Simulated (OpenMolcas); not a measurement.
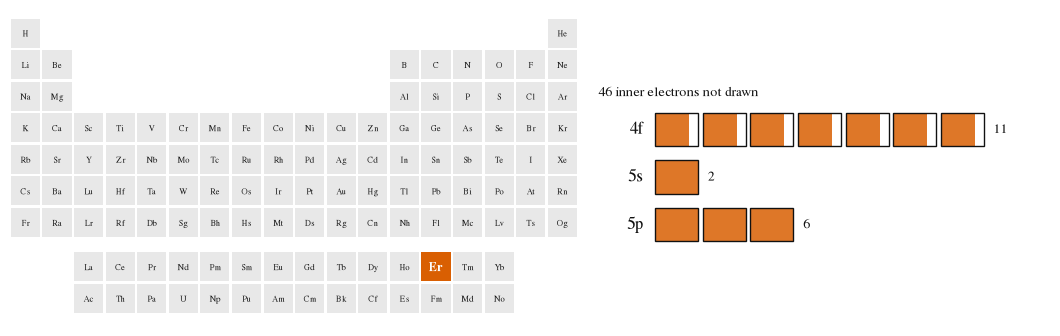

**Figure 1.** Left, the place of erbium in the periodic table; right, the outer shells of the leading configuration of the lowest level: a box for each of the 2l + 1 orbitals, shaded by the share of the shell that is filled, with the electron count at the right.

# Multiconfigurational calculation for Er³⁺ (part 1 of 2)

System: Er³⁺, among 8 point charges of −1.5 e at 2.29 Å, square antiprism (D4d), axial distortion 1.07, whose field is part of the energies.
Method: state-averaged CASSCF, active space 11 electrons in the shell 4f, basis ANO-RCC-VDZP, DKH2 scalar Hamiltonian, spin-orbit coupling by RASSI with atomic mean-field integrals (OpenMolcas).

### The input
```
&GATEWAY
Coord
1

Er 0.0 0.0 0.0
Basis=ANO-RCC-VDZP
Group=NoSym
NoMove
AngMom=0.0 0.0 0.0
AMFI
XField
8 Angstrom 0
1.855959 0.768763 1.099326 -1.500000
-0.768763 1.855959 1.099326 -1.500000
-1.855959 -0.768763 1.099326 -1.500000
0.768763 -1.855959 1.099326 -1.500000
1.855959 -0.768763 -1.099326 -1.500000
0.768763 1.855959 -1.099326 -1.500000
-1.855959 0.768763 -1.099326 -1.500000
-0.768763 -1.855959 -1.099326 -1.500000
&SEWARD
&RASSCF
FileOrb=start.orb
Symmetry=1
Spin=4
nActEl=11 0 0
Inactive=27
Ras2=7
CIRoot=35 35 1
SDav=35
CIMx=300
Iter=120 100
PrWF=0.3
OrbListing=Nothing
MaxOrb=0
>>> COPY $Project.JobIph JOB001
&RASSCF
FileOrb=start.orb
Symmetry=1
Spin=2
nActEl=11 0 0
Inactive=27
Ras2=7
CIRoot=112 112 1
SDav=112
CIMx=300
Iter=120 100
PrWF=0.3
OrbListing=Nothing
MaxOrb=0
CIOnly
>>> COPY $Project.JobIph JOB002
&RASSI
NrOfJobIphs=2 30 62
1 2 3 4 5 6 7 8 9 10 11 12 13 14 15 16 17 18 19 20 21 22 23 24 25 26 27
28 29 30
1 2 3 4 5 6 7 8 9 10 11 12 13 14 15 16 17 18 19 20 21 22 23 24 25 26 27
28 29 30 31 32 33 34 35 36 37 38 39 40 41 42 43 44 45 46 47 48 49 50 51
52 53 54 55 56 57 58 59 60 61 62
IphNames
JOB001
JOB002
EJob
SpinOrbit
DIPRint=1.0
SOCoupling=1000.0
Subsets=2
Property=9
'ANGMOM' 1 'ANGMOM' 2 'ANGMOM' 3 'MLTPL  1' 1 'MLTPL  1' 2 'MLTPL  1' 3
'AMFI' 1 'AMFI' 2 'AMFI' 3
SOProperty=3
'ANGMOM' 1 'ANGMOM' 2 'ANGMOM' 3
```

The file start.orb holds starting orbitals from an earlier step. A driver script formed the levels outside the program, from RASSI's spin-orbit matrix and the active-space energies, averaged over the components of each term or state.

Run as:
```bash
OMP_NUM_THREADS=1 MOLCAS_MEM=2252 MOLCAS_PROJECT=a pymolcas a.inp > a.log  # once for each step of the input, in one work folder
```

### Log (extracts)
```
--- SEWARD ---
Basis set label: ER.ANO-RCC...7S6P4D2F1G.

      Electronic valence basis set:
      ------------------
      Associated Effective Charge  68.000000 au
      Associated Actual Charge     68.000000 au
      Nuclear Model: Point charge

      Shell  nPrim  nBasis  Cartesian Spherical Contaminant
         s      25       7        X
         p      22       6        X
         d      15       4                 X
         f      11       2                 X
         g       4       1                 X
                  Relativistic Douglas-Kroll-Hess integrals:
                    - DKH order of Hamiltonian: 2
                    - DKH order of Properties : 0
                  Atomic mean-field integrals
--- RASSCF ---
Wave function specifications:
      -----------------------------

      Number of closed shell electrons          54
      Number of electrons in active shells      11
      Max number of holes in RAS1 space          0
      Max nr of electrons in RAS3 space          0
      Number of inactive orbitals               27
      Number of active orbitals                  7
      Number of secondary orbitals              34
      Spin quantum number                      1.5
      State symmetry                             1
Orbital specifications:
      -----------------------

      Symmetry species                           1
                                                 a
      Frozen orbitals                            0
      Inactive orbitals                         27
      Active orbitals                            7
      RAS1 orbitals                              0
      RAS2 orbitals                              7
      RAS3 orbitals                              0
      Secondary orbitals                        34
      Deleted orbitals                           0
      Number of basis functions                 68
      Number of CSFs                            35
      Number of root(s) required                35
      Iter CI   SX   CI       RASSCF       Energy    max ROT     max BLB   max BLB  Level Ln srch  Step   QN
          iter iter root      energy       change     param      element    value   shift minimum  type update
 Nr of preliminary CI iterations:   1
      Total energies have been shifted. Add               -13000.00 au
        1   1    9    0   -81.03200003    0.00E+00  -6.69E-02   34  59 1  3.75E-01*  0.00   0.00    SX    NO
        2   1   11    0   -81.06521126   -3.32E-02*  6.93E-02   31  56 1 -3.67E-01*  0.21   0.00    SX    NO
        3   1    9    0   -81.07155755   -6.35E-03*  6.71E-02   33  58 1  3.66E-01*  0.00   0.00    SX    NO
        4   1   11    0   -81.06972058    1.84E-03*  6.72E-02   31  56 1 -3.56E-01*  0.21   0.00    SX    NO
        5   1    9    0   -81.07421718   -4.50E-03*  4.83E-02   30  55 1  3.63E-01*  0.00   0.51    SX   YES
        6   1   11    0   -81.16191672   -8.77E-02*  1.55E-02   31  56 1 -1.62E-01*  0.04   0.68    QN   YES
        7   1    9    0   -81.18542511   -2.35E-02*  1.80E-03   27  42 1  1.86E-03*  0.00   1.00    QN   YES
        8   1    7    0   -81.18543435   -9.24E-06*  1.44E-04   27  42 1  3.30E-04*  0.00   1.05    QN   YES
        9   1    6    0   -81.18543452   -1.68E-07* -6.67E-06   18  42 1 -1.81E-05   0.00   1.00    QN   YES
       10   1    4    0   -81.18543452   -4.46E-10  -1.23E-06   31  42 1 -1.92E-06   0.00   1.06    QN   YES
      Convergence after 10 iterations
       11   1    4    0   -81.18543452    3.82E-11  -1.23E-06   29  52 1 -6.10E-07   0.00   1.06    QN   YES
      Natural orbitals and occupation numbers for root  1
      sym 1:   1.499968   2.000000   1.500032   1.499947   1.499968   1.500053   1.500032
      Natural orbitals and occupation numbers for root  2
      sym 1:   1.500032   2.000000   1.499968   1.500053   1.500032   1.499947   1.499968
      Natural orbitals and occupation numbers for root  3
      sym 1:   1.500000   1.000000   2.000000   1.500000   2.000000   1.500000   1.500000
::    RASSCF root number  1 Total energy: -13081.27018563
::    RASSCF root number  2 Total energy: -13081.27018563
::    RASSCF root number  3 Total energy: -13081.26912354
::    RASSCF root number  4 Total energy: -13081.26912354
::    RASSCF root number  5 Total energy: -13081.26799635
::    RASSCF root number  6 Total energy: -13081.26799601
::    RASSCF root number  7 Total energy: -13081.26752504
::    RASSCF root number  8 Total energy: -13081.26744597
::    RASSCF root number  9 Total energy: -13081.26744597
::    RASSCF root number 10 Total energy: -13081.26741328
::    RASSCF root number 11 Total energy: -13081.26741328
::    RASSCF root number 12 Total energy: -13081.26731900
::    RASSCF root number 13 Total energy: -13081.26731900
::    RASSCF root number 14 Total energy: -13081.18728609
::    RASSCF root number 15 Total energy: -13081.18690132
::    RASSCF root number 16 Total energy: -13081.18690132
::    RASSCF root number 17 Total energy: -13081.18556029
::    RASSCF root number 18 Total energy: -13081.18550922
::    RASSCF root number 19 Total energy: -13081.18550921
::    RASSCF root number 20 Total energy: -13081.18409473
::    RASSCF root number 21 Total energy: -13081.18409473
::    RASSCF root number 22 Total energy: -13081.13826071
::    RASSCF root number 23 Total energy: -13081.13826071
::    RASSCF root number 24 Total energy: -13081.13800392
::    RASSCF root number 25 Total energy: -13081.13800392
::    RASSCF root number 26 Total energy: -13081.13791949
::    RASSCF root number 27 Total energy: -13081.13791569
::    RASSCF root number 28 Total energy: -13081.13791569
::    RASSCF root number 29 Total energy: -13081.13765058
::    RASSCF root number 30 Total energy: -13081.13765048
--- RASSCF ---
Wave function specifications:
      -----------------------------

      Number of closed shell electrons          54
      Number of electrons in active shells      11
      Max number of holes in RAS1 space          0
      Max nr of electrons in RAS3 space          0
      Number of inactive orbitals               27
      Number of active orbitals                  7
      Number of secondary orbitals              34
      Spin quantum number                      0.5
      State symmetry                             1
Orbital specifications:
      -----------------------

      Symmetry species                           1
                                                 a
      Frozen orbitals                            0
      Inactive orbitals                         27
      Active orbitals                            7
      RAS1 orbitals                              0
      RAS2 orbitals                              7
      RAS3 orbitals                              0
      Secondary orbitals                        34
      Deleted orbitals                           0
      Number of basis functions                 68
      Number of CSFs                           112
      Number of root(s) required               112
      Iter CI   SX   CI       RASSCF       Energy    max ROT     max BLB   max BLB  Level Ln srch  Step   QN
          iter iter root      energy       change     param      element    value   shift minimum  type update
 Nr of preliminary CI iterations:   1
        1   1    0    0-13081.06054543    0.00E+00   0.00E+00   28  53 1 -1.15E-02*  0.00   0.00    SX    NO
      Natural orbitals and occupation numbers for root  1
      sym 1:   1.542800   1.555407   1.627689   1.551807   1.627689   1.551807   1.542800
      Natural orbitals and occupation numbers for root  2
      sym 1:   1.542148   1.562228   1.610278   1.619429   1.541973   1.536957   1.586988
      Natural orbitals and occupation numbers for root  3
      sym 1:   1.541973   1.619429   1.610278   1.536957   1.586988   1.562228   1.542148
::    RASSCF root number  1 Total energy: -13081.18732348
::    RASSCF root number  2 Total energy: -13081.18729642
::    RASSCF root number  3 Total energy: -13081.18729642
::    RASSCF root number  4 Total energy: -13081.18723452
::    RASSCF root number  5 Total energy: -13081.18723452
::    RASSCF root number  6 Total energy: -13081.18713636
::    RASSCF root number  7 Total energy: -13081.18713636
::    RASSCF root number  8 Total energy: -13081.18683281
::    RASSCF root number  9 Total energy: -13081.18683132
::    RASSCF root number 10 Total energy: -13081.18628670
::    RASSCF root number 11 Total energy: -13081.18628670
::    RASSCF root number 12 Total energy: -13081.16131697
::    RASSCF root number 13 Total energy: -13081.16117418
::    RASSCF root number 14 Total energy: -13081.16117418
::    RASSCF root number 15 Total energy: -13081.16065235
::    RASSCF root number 16 Total energy: -13081.16065235
::    RASSCF root number 17 Total energy: -13081.15950968
::    RASSCF root number 18 Total energy: -13081.15950968
::    RASSCF root number 19 Total energy: -13081.15779071
::    RASSCF root number 20 Total energy: -13081.15778902
::    RASSCF root number 21 Total energy: -13081.15103958
::    RASSCF root number 22 Total energy: -13081.15103958
::    RASSCF root number 23 Total energy: -13081.14823516
::    RASSCF root number 24 Total energy: -13081.14823516
::    RASSCF root number 25 Total energy: -13081.14621345
::    RASSCF root number 26 Total energy: -13081.14621345
::    RASSCF root number 27 Total energy: -13081.14479266
::    RASSCF root number 28 Total energy: -13081.14479189
::    RASSCF root number 29 Total energy: -13081.14382414
::    RASSCF root number 30 Total energy: -13081.14382414
```

(Continued in part 2.) Outcome of the run: converged.

The OpenMolcas run behind this took 30 s on one thread of Arm Neoverse V1. The host was shared with other jobs, which can slow a run.
